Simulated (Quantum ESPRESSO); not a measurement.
## TlCl: deformation potentials from strained cells

Wanted: volume and shear deformation potentials of TlCl, with elastic constants from the same runs. The cell was relaxed beforehand at this level; its volume lies 11.0 % under that of the starting entry.

Method: DFT LDA, scalar-relativistic, plane waves, PseudoDojo norm-conserving pseudopotentials, in Quantum ESPRESSO 7.5.

### Step 1. The starting structure

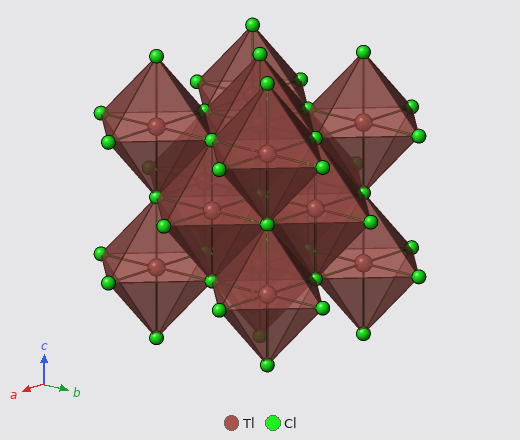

The cell as given, from a free direction (thallium brown, chlorine green). This picture shows the conventional cell, with its axes. Some periodic images of atoms are drawn too.

### Step 2. Ground state

The self-consistent density of the unstrained cell, on which its band runs build.

Input file scf.in:

```
 &control
    calculation='scf',
    prefix='x',
    outdir='./tmp',
    pseudo_dir='./pseudo',
    tprnfor=.true.,
    tstress=.true.,
 /
 &system
    ibrav=0,
    nat=2,
    ntyp=2,
    ecutwfc=62.0,
    occupations='fixed',
    nbnd=12,
 /
 &electrons
    conv_thr=1.0d-12,
    mixing_beta=0.7,
    electron_maxstep=100,
 /
ATOMIC_SPECIES
 Tl    204.3800  Tl.upf
 Cl     35.4500  Cl.upf
CELL_PARAMETERS angstrom
     0.000000000    3.096905610    3.096905610
     3.096905610    0.000000000    3.096905610
     3.096905610    3.096905610    0.000000000
ATOMIC_POSITIONS crystal
 Tl     0.000000000   0.000000000   0.000000000
 Cl     0.500000000   0.500000000   0.500000000
K_POINTS automatic
 6 6 6 0 0 0
```

The run is started by

```console
$ OMP_NUM_THREADS=1 mpirun -n 4 pw.x -nk 4 -in scf.in > scf.out
```

The program printed:

```text
Program PWSCF v.7.5

     This program is part of the open-source Quantum ESPRESSO suite
     for quantum simulation of materials; please cite
         "P. Giannozzi et al., J. Phys.:Condens. Matter 21 395502 (2009);
         "P. Giannozzi et al., J. Phys.:Condens. Matter 29 465901 (2017);
         "P. Giannozzi et al., J. Chem. Phys. 152 154105 (2020);
     in publications or presentations arising from this work. More details at

     Message from routine setup:
[...]
Total force =     0.000000     Total SCF correction =     0.000000

     Computing stress (Cartesian axis) and pressure

          total   stress  (Ry/bohr**3)                   (kbar)     P=       -0.16
  -0.00000106  -0.00000000  -0.00000000           -0.16       -0.00       -0.00
  -0.00000000  -0.00000106   0.00000000           -0.00       -0.16        0.00
  -0.00000000  -0.00000000  -0.00000106           -0.00       -0.00       -0.16

     Writing all to output data dir ./tmp/x.save/ :
     XML data file, charge density, pseudopotentials, collected wavefunctions

   JOB DONE.
[key lines of the parts left out:]
!    total energy              =    -154.27936546 Ry
convergence has been achieved in  11 iterations
```

Run time: 4.1 s. Hardware: 4 MPI ranks of Arm Neoverse V2, shared host; peak memory 0.08 GiB.

This step gave:

- free energy: -2099.0777 eV
- energy per atom: -1049.5389 eV
- volume per atom: 29.70 Å³
- pressure: -0.016 GPa
- gap on the ground-state mesh: 1.730 eV

At this level the gap is 1.73 eV on the k-mesh of the self-consistent run, which can miss the band edges.

### Step 3. Effective masses

The curvature is taken from levels at small steps around each extremum, in 13 directions and at two step lengths.

Input file bands.in:

```
 &control
  verbosity = 'high'
    calculation='bands',
    prefix='x',
    outdir='./tmp',
    pseudo_dir='./pseudo',
 /
 &system
  nbnd = 18
    ibrav=0,
    nat=2,
    ntyp=2,
    ecutwfc=62.0,
    occupations='fixed',
 /
 &electrons
  diago_full_acc = .true.
  diago_thr_init = 1.0d-9
    conv_thr=1.0d-12,
    mixing_beta=0.7,
    electron_maxstep=100,
 /
ATOMIC_SPECIES
 Tl    204.3800  Tl.upf
 Cl     35.4500  Cl.upf
CELL_PARAMETERS angstrom
     0.000000000    3.096905610    3.096905610
     3.096905610    0.000000000    3.096905610
     3.096905610    3.096905610    0.000000000
ATOMIC_POSITIONS crystal
 Tl     0.000000000   0.000000000   0.000000000
 Cl     0.500000000   0.500000000   0.500000000
K_POINTS crystal
 106
   0.000000000  0.000000000 -0.500000000 1
   0.000000000  0.019715513 -0.480284487 1
   0.019715513  0.000000000 -0.480284487 1
   0.019715513  0.019715513 -0.500000000 1
   0.013940973  0.013940973 -0.472118053 1
  -0.013940973  0.013940973 -0.500000000 1
   0.013940973  0.027881947 -0.486059027 1
  -0.013940973  0.000000000 -0.486059027 1
      [... 98 more points cut here ...]
```

The run is started by

```console
$ OMP_NUM_THREADS=1 mpirun -n 4 pw.x -nk 4 -in bands.in > bands.out
```

The program printed:

```text
[banner, memory and clock lines left out]
Program PWSCF v.7.5

     Atomic positions and unit cell read from directory:
     ./tmp/x.save/

     Message from routine setup:
     using ibrav=0 with symmetry is DISCOURAGED, use correct ibrav instead

     G-vector sticks info

     bravais-lattice index     =            0
     lattice parameter (alat)  =       8.2764  a.u.
     unit-cell volume          =     400.8764 (a.u.)^3
     number of atoms/cell      =            2
     number of atomic types    =            2
     number of electrons       =        20.00
[...]
-9.1406  -4.9311  -4.9302  -4.8859  -4.8029  -4.8026  -0.7614   2.9125
[...]
16.5231  18.2714

          k =-0.3536-0.3257 0.3536 (  3305 PWs)   bands (ev):

[...]
16.5231  18.2714

          k =-0.3536-0.3536 0.3814 (  3305 PWs)   bands (ev):

[...]
16.5231  18.2714

     [... levels at further points cut ...]
          k =-0.3214-0.3857 0.3214 (  3299 PWs)   bands (ev):

    -9.1410  -4.9290  -4.9272  -4.8848  -4.8032  -4.8024  -0.7473   2.8811
     2.9049   5.0557   6.9271   9.4704   9.4828  14.3044  16.3084  16.5258
    16.5278  18.2519

     XML data file, pseudopotentials, collected wavefunctions
```

The job ended after 18 s (4 MPI ranks; peak memory 0.08 GiB; 72 s of CPU time).

This step gave:

```
gap                             : 1.730 eV
least direct gap at the extrema : 1.730 eV
```

Principal masses from central differences at 0.008 and 0.03 1/Å; none where several bands meet, where no mass tensor could be fitted or where the gap at the point is too small for a parabola; 0.04 and 0.08 1/Å away from Γ, extrapolated to zero step, since the plane-wave count jumps with k. Band extrema:

```tsv
band	point	k1	k2	k3	valleys in the zone	degeneracy	E - E_VBM (eV)	direct gap there (eV)	m1 (m_e)	m2 (m_e)	m3 (m_e)	DOS mass of one valley (m_e)	conductivity mass (m_e)	non-parabolicity (1/eV)
conduction	L	0	0	-0.5	4	1	1.73	1.73	0.228	0.334	0.334	0.294	0.289	-
valence	L	0	0	-0.5	4	1	0	1.73	0.302	0.372	0.372	0.347	0.345	-
```

The refined gap is 1.730 eV, within a few meV of the value on the ground-state mesh. Spin–orbit coupling is left out, and with these heavy atoms it can move the edges and change the masses.

### Step 4. Ground state of the strained cell: uniform, +1 %

Uniform scaling of the cell gives the volume potentials and the stiffness against it.

The cell differs from the one that the last finished run ended in (a 4.380 → 4.423 Å, b 4.380 → 4.423 Å, c 4.380 → 4.423 Å).

scf.in, as its differences from that of step 2:

```diff
@@ -17,3 +17,3 @@
  &electrons
-    conv_thr=1.0d-12,
+    conv_thr=1.0d-10,
     mixing_beta=0.7,
@@ -25,5 +25,5 @@
 CELL_PARAMETERS angstrom
-     0.000000000    3.096905610    3.096905610
-     3.096905610    0.000000000    3.096905610
-     3.096905610    3.096905610    0.000000000
+     0.000000000    3.127874666    3.127874666
+     3.127874666    0.000000000    3.127874666
+     3.127874666    3.127874666    0.000000000
 ATOMIC_POSITIONS crystal
```

The run is started by

```console
$ OMP_NUM_THREADS=1 mpirun -n 4 pw.x -nk 4 -in scf.in > scf.out
```

The program printed:

```text
[banner, memory and clock lines left out]
Program PWSCF v.7.5

     Message from routine setup:
     using ibrav=0 with symmetry is DISCOURAGED, use correct ibrav instead

     G-vector sticks info

     bravais-lattice index     =            0
     lattice parameter (alat)  =       8.3592  a.u.
     unit-cell volume          =     413.0234 (a.u.)^3
     number of atoms/cell      =            2
     number of atomic types    =            2
     number of electrons       =        20.00
[...]
atom    2 type  2   force =     0.00000000   -0.00000000    0.00000000

     Total force =     0.000000     Total SCF correction =     0.000000

     Computing stress (Cartesian axis) and pressure

          total   stress  (Ry/bohr**3)                   (kbar)     P=       -8.32
  -0.00005654   0.00000000  -0.00000000           -8.32        0.00       -0.00
   0.00000000  -0.00005654   0.00000000            0.00       -8.32        0.00
   0.00000000   0.00000000  -0.00005654            0.00        0.00       -8.32

     XML data file, charge density, pseudopotentials, collected wavefunctions
[key lines of the parts left out:]
!    total energy              =    -154.27902270 Ry
convergence has been achieved in  10 iterations
```

Wall time 3.9 s (4 MPI ranks); peak memory 0.24 GiB.

The run ends at a pressure of -0.83 GPa.

### Step 5. Strained cell: uniform, +1 %

The levels at the band extrema in this cell.

Input file bands.in:

```
 &control
  verbosity = 'high'
    calculation='bands',
    prefix='x',
    outdir='./tmp',
    pseudo_dir='./pseudo',
 /
 &system
  nbnd = 16
    ibrav=0,
    nat=2,
    ntyp=2,
    ecutwfc=62.0,
    occupations='fixed',
 /
 &electrons
  diago_full_acc = .true.
  diago_thr_init = 1.0d-9
    conv_thr=1.0d-10,
    mixing_beta=0.7,
    electron_maxstep=100,
 /
ATOMIC_SPECIES
 Tl    204.3800  Tl.upf
 Cl     35.4500  Cl.upf
CELL_PARAMETERS angstrom
     0.000000000    3.127874666    3.127874666
     3.127874666    0.000000000    3.127874666
     3.127874666    3.127874666    0.000000000
ATOMIC_POSITIONS crystal
 Tl     0.000000000   0.000000000   0.000000000
 Cl     0.500000000   0.500000000   0.500000000
K_POINTS crystal
 8
   0.000000000  0.500000000  0.000000000 1
   0.500000000  0.000000000  0.000000000 1
   0.000000000  0.000000000  0.500000000 1
   0.500000000  0.500000000  0.500000000 1
   0.000000000  0.500000000  0.000000000 1
   0.500000000  0.000000000  0.000000000 1
   0.000000000  0.000000000  0.500000000 1
   0.500000000  0.500000000  0.500000000 1
```

The run is started by

```console
$ OMP_NUM_THREADS=1 mpirun -n 4 pw.x -nk 4 -in bands.in > bands.out
```

The program printed:

```text
[banner, memory and clock lines left out]
Program PWSCF v.7.5

     Atomic positions and unit cell read from directory:
     ./tmp/x.save/

     Message from routine setup:
     using ibrav=0 with symmetry is DISCOURAGED, use correct ibrav instead

     G-vector sticks info

     bravais-lattice index     =            0
     lattice parameter (alat)  =       8.3592  a.u.
     unit-cell volume          =     413.0234 (a.u.)^3
     number of atoms/cell      =            2
     number of atomic types    =            2
     number of electrons       =        20.00
[...]
k =-0.3536 0.3536 0.3536 (  3426 PWs)   bands (ev):

    -9.3762  -5.2654  -5.2654  -5.2256  -5.1525  -5.1525  -0.9831   2.6456
[...]
k = 0.3536 0.3536-0.3536 (  3426 PWs)   bands (ev):

[...]
k = 0.3536 0.3536 0.3536 (  3426 PWs)   bands (ev):

[...]
[... levels at further points cut ...]
          k = 0.3536 0.3536 0.3536 (  3426 PWs)   bands (ev):

    -9.3762  -5.2654  -5.2654  -5.2256  -5.1525  -5.1525  -0.9831   2.6456
     2.6456   4.6870   6.5422   9.0928   9.0928  13.8447  16.0502  16.1491

     XML data file, pseudopotentials, collected wavefunctions
```

Elapsed: 1.9 s, on 4 MPI ranks; peak memory 0.24 GiB.

From the highest filled level of the list; bands 1 to 10 are filled. Levels at the listed points:

```tsv
k1	k2	k3	band 8 (eV)	band 9 (eV)	band 10 (eV)	band 11 (eV)	band 12 (eV)	band 13 (eV)
0	0.5	0	-2.041	-2.041	0	1.855	4.406	4.406
0.5	0	0	-2.041	-2.041	0	1.855	4.406	4.406
0	0	0.5	-2.041	-2.041	0	1.855	4.406	4.406
0.5	0.5	0.5	-2.041	-2.041	0	1.855	4.406	4.406
0	0.5	0	-2.041	-2.041	0	1.855	4.406	4.406
0.5	0	0	-2.041	-2.041	0	1.855	4.406	4.406
0	0	0.5	-2.041	-2.041	0	1.855	4.406	4.406
0.5	0.5	0.5	-2.041	-2.041	0	1.855	4.406	4.406
```

### Step 6. Ground state of the strained cell: uniform, -1 %

The same strain reversed: the difference of the two runs gives the linear term.

The cell differs from the one that the last finished run ended in (a 4.423 → 4.336 Å, b 4.423 → 4.336 Å, c 4.423 → 4.336 Å).

scf.in, as its differences from that of step 4:

```diff
@@ -25,5 +25,5 @@
 CELL_PARAMETERS angstrom
-     0.000000000    3.127874666    3.127874666
-     3.127874666    0.000000000    3.127874666
-     3.127874666    3.127874666    0.000000000
+     0.000000000    3.065936554    3.065936554
+     3.065936554    0.000000000    3.065936554
+     3.065936554    3.065936554    0.000000000
 ATOMIC_POSITIONS crystal
```

The run is started by

```console
$ OMP_NUM_THREADS=1 mpirun -n 4 pw.x -nk 4 -in scf.in > scf.out
```

The program printed:

```text
[banner, memory and clock lines left out]
Program PWSCF v.7.5

     Message from routine setup:
     using ibrav=0 with symmetry is DISCOURAGED, use correct ibrav instead

     G-vector sticks info

     bravais-lattice index     =            0
     lattice parameter (alat)  =       8.1936  a.u.
     unit-cell volume          =     388.9700 (a.u.)^3
     number of atoms/cell      =            2
     number of atomic types    =            2
     number of electrons       =        20.00
[...]
atom    2 type  2   force =     0.00000000    0.00000000   -0.00000000

     Total force =     0.000000     Total SCF correction =     0.000000

     Computing stress (Cartesian axis) and pressure

          total   stress  (Ry/bohr**3)                   (kbar)     P=        9.42
   0.00006400  -0.00000000  -0.00000000            9.42       -0.00       -0.00
  -0.00000000   0.00006400  -0.00000000           -0.00        9.42       -0.00
  -0.00000000  -0.00000000   0.00006400           -0.00       -0.00        9.42

     XML data file, charge density, pseudopotentials, collected wavefunctions
[key lines of the parts left out:]
!    total energy              =    -154.27898461 Ry
convergence has been achieved in   9 iterations
```

It took 3.7 s on 4 MPI ranks; peak memory 0.24 GiB.

The run ends at a pressure of 0.94 GPa.

### Step 7. Strained cell: uniform, -1 %

bands.in, as its differences from that of step 5:

```diff
@@ -26,5 +26,5 @@
 CELL_PARAMETERS angstrom
-     0.000000000    3.127874666    3.127874666
-     3.127874666    0.000000000    3.127874666
-     3.127874666    3.127874666    0.000000000
+     0.000000000    3.065936554    3.065936554
+     3.065936554    0.000000000    3.065936554
+     3.065936554    3.065936554    0.000000000
 ATOMIC_POSITIONS crystal
```

The run is started by

```console
$ OMP_NUM_THREADS=1 mpirun -n 4 pw.x -nk 4 -in bands.in > bands.out
```

The program printed:

```text
[banner, memory and clock lines left out]
Program PWSCF v.7.5

     Atomic positions and unit cell read from directory:
     ./tmp/x.save/

     Message from routine setup:
     using ibrav=0 with symmetry is DISCOURAGED, use correct ibrav instead

     G-vector sticks info

     bravais-lattice index     =            0
     lattice parameter (alat)  =       8.1936  a.u.
     unit-cell volume          =     388.9700 (a.u.)^3
     number of atoms/cell      =            2
     number of atomic types    =            2
     number of electrons       =        20.00
[...]
k =-0.3536 0.3536 0.3536 (  3214 PWs)   bands (ev):

    -8.8934  -4.5880  -4.5880  -4.5370  -4.4414  -4.4414  -0.5419   3.2188
[...]
k = 0.3536 0.3536-0.3536 (  3214 PWs)   bands (ev):

[...]
k = 0.3536 0.3536 0.3536 (  3214 PWs)   bands (ev):

[...]
[... levels at further points cut ...]
          k = 0.3536 0.3536 0.3536 (  3214 PWs)   bands (ev):

    -8.8934  -4.5880  -4.5880  -4.5370  -4.4414  -4.4414  -0.5419   3.2188
     3.2188   5.5784   7.1738   9.8085   9.8085  14.7512  16.8866  16.8866

     XML data file, pseudopotentials, collected wavefunctions
```

The job ended after 1.9 s (4 MPI ranks; peak memory 0.24 GiB).

From the highest filled level of the list; bands 1 to 10 are filled. Levels at the listed points:

```tsv
k1	k2	k3	band 8 (eV)	band 9 (eV)	band 10 (eV)	band 11 (eV)	band 12 (eV)	band 13 (eV)
0	0.5	0	-2.36	-2.36	0	1.595	4.23	4.23
0.5	0	0	-2.36	-2.36	0	1.595	4.23	4.23
0	0	0.5	-2.36	-2.36	0	1.595	4.23	4.23
0.5	0.5	0.5	-2.36	-2.36	0	1.595	4.23	4.23
0	0.5	0	-2.36	-2.36	0	1.595	4.23	4.23
0.5	0	0	-2.36	-2.36	0	1.595	4.23	4.23
0	0	0.5	-2.36	-2.36	0	1.595	4.23	4.23
0.5	0.5	0.5	-2.36	-2.36	0	1.595	4.23	4.23
```

### Step 8. Ground state of the strained cell: along z, +1 %

A stretch along z lowers the symmetry: it can split degenerate edges and shift valleys on the z axis against those on x and y.

The cell differs from the one that the last finished run ended in (a 4.336 → 4.402 Å, b 4.336 → 4.402 Å, c 4.336 → 4.380 Å, γ 60.0 → 59.7°).

scf.in, as its differences from that of step 6:

```diff
@@ -25,5 +25,5 @@
 CELL_PARAMETERS angstrom
-     0.000000000    3.065936554    3.065936554
-     3.065936554    0.000000000    3.065936554
-     3.065936554    3.065936554    0.000000000
+     0.000000000    3.096905610    3.127874666
+     3.096905610    0.000000000    3.127874666
+     3.096905610    3.096905610    0.000000000
 ATOMIC_POSITIONS crystal
```

The run is started by

```console
$ OMP_NUM_THREADS=1 mpirun -n 4 pw.x -nk 4 -in scf.in > scf.out
```

The program printed:

```text
[banner, memory and clock lines left out]
Program PWSCF v.7.5

     Message from routine setup:
     using ibrav=0 with symmetry is DISCOURAGED, use correct ibrav instead

     G-vector sticks info

     bravais-lattice index     =            0
     lattice parameter (alat)  =       8.3179  a.u.
     unit-cell volume          =     404.8852 (a.u.)^3
     number of atoms/cell      =            2
     number of atomic types    =            2
     number of electrons       =        20.00
[...]
atom    2 type  2   force =     0.00000000    0.00000000    0.00000000

     Total force =     0.000000     Total SCF correction =     0.000000

     Computing stress (Cartesian axis) and pressure

          total   stress  (Ry/bohr**3)                   (kbar)     P=       -2.93
  -0.00000830  -0.00000000   0.00000000           -1.22       -0.00        0.00
  -0.00000000  -0.00000830   0.00000000           -0.00       -1.22        0.00
  -0.00000000   0.00000000  -0.00004321           -0.00        0.00       -6.36

     XML data file, charge density, pseudopotentials, collected wavefunctions
[key lines of the parts left out:]
!    total energy              =    -154.27928041 Ry
convergence has been achieved in  10 iterations
```

Wall time 6.7 s (4 MPI ranks); peak memory 0.24 GiB.

The run ends at a pressure of -0.29 GPa.

### Step 9. Strained cell: along z, +1 %

bands.in, as its differences from that of step 7:

```diff
@@ -26,5 +26,5 @@
 CELL_PARAMETERS angstrom
-     0.000000000    3.065936554    3.065936554
-     3.065936554    0.000000000    3.065936554
-     3.065936554    3.065936554    0.000000000
+     0.000000000    3.096905610    3.127874666
+     3.096905610    0.000000000    3.127874666
+     3.096905610    3.096905610    0.000000000
 ATOMIC_POSITIONS crystal
```

The run is started by

```console
$ OMP_NUM_THREADS=1 mpirun -n 4 pw.x -nk 4 -in bands.in > bands.out
```

The program printed:

```text
[banner, memory and clock lines left out]
Program PWSCF v.7.5

     Atomic positions and unit cell read from directory:
     ./tmp/x.save/

     Message from routine setup:
     using ibrav=0 with symmetry is DISCOURAGED, use correct ibrav instead

     G-vector sticks info

     bravais-lattice index     =            0
     lattice parameter (alat)  =       8.3179  a.u.
     unit-cell volume          =     404.8852 (a.u.)^3
     number of atoms/cell      =            2
     number of atomic types    =            2
     number of electrons       =        20.00
[...]
k =-0.3553 0.3553 0.3518 (  3332 PWs)   bands (ev):

    -9.2199  -5.0438  -5.0428  -4.9999  -4.9217  -4.9184  -0.8396   2.8232
[...]
k = 0.3553 0.3553-0.3518 (  3332 PWs)   bands (ev):

[...]
k = 0.3553 0.3553 0.3518 (  3332 PWs)   bands (ev):

[...]
[... levels at further points cut ...]
          k = 0.3553 0.3553 0.3518 (  3332 PWs)   bands (ev):

    -9.2199  -5.0438  -5.0428  -4.9999  -4.9217  -4.9184  -0.8396   2.8232
     2.8374   4.9764   6.7475   9.2968   9.3568  14.1392  16.3283  16.3631

     XML data file, pseudopotentials, collected wavefunctions
```

The job ended after 2.2 s (4 MPI ranks; peak memory 0.24 GiB; 8.6 s of CPU time).

From the highest filled level of the list; bands 1 to 10 are filled. Levels at the listed points:

```tsv
k1	k2	k3	band 8 (eV)	band 9 (eV)	band 10 (eV)	band 11 (eV)	band 12 (eV)	band 13 (eV)
0	0.5	0	-2.153	-2.139	0	1.771	4.32	4.38
0.5	0	0	-2.153	-2.139	0	1.771	4.32	4.38
0	0	0.5	-2.153	-2.139	0	1.771	4.32	4.38
0.5	0.5	0.5	-2.153	-2.139	0	1.771	4.32	4.38
0	0.5	0	-2.153	-2.139	0	1.771	4.32	4.38
0.5	0	0	-2.153	-2.139	0	1.771	4.32	4.38
0	0	0.5	-2.153	-2.139	0	1.771	4.32	4.38
0.5	0.5	0.5	-2.153	-2.139	0	1.771	4.32	4.38
```

[end of part 1 of 2]

[Launcher and loader lines and one remark on files are left out of these logs.]

[Logs are printed without paths, hosts, clocks, repeated set-up lines and the standing remarks that a program may print on its own settings, such as how far it seeks lower states.]

[Hosts, paths, dates, database ids (printed as entryN), source tags and the programs' standing remarks are cut or masked in the printed files.]
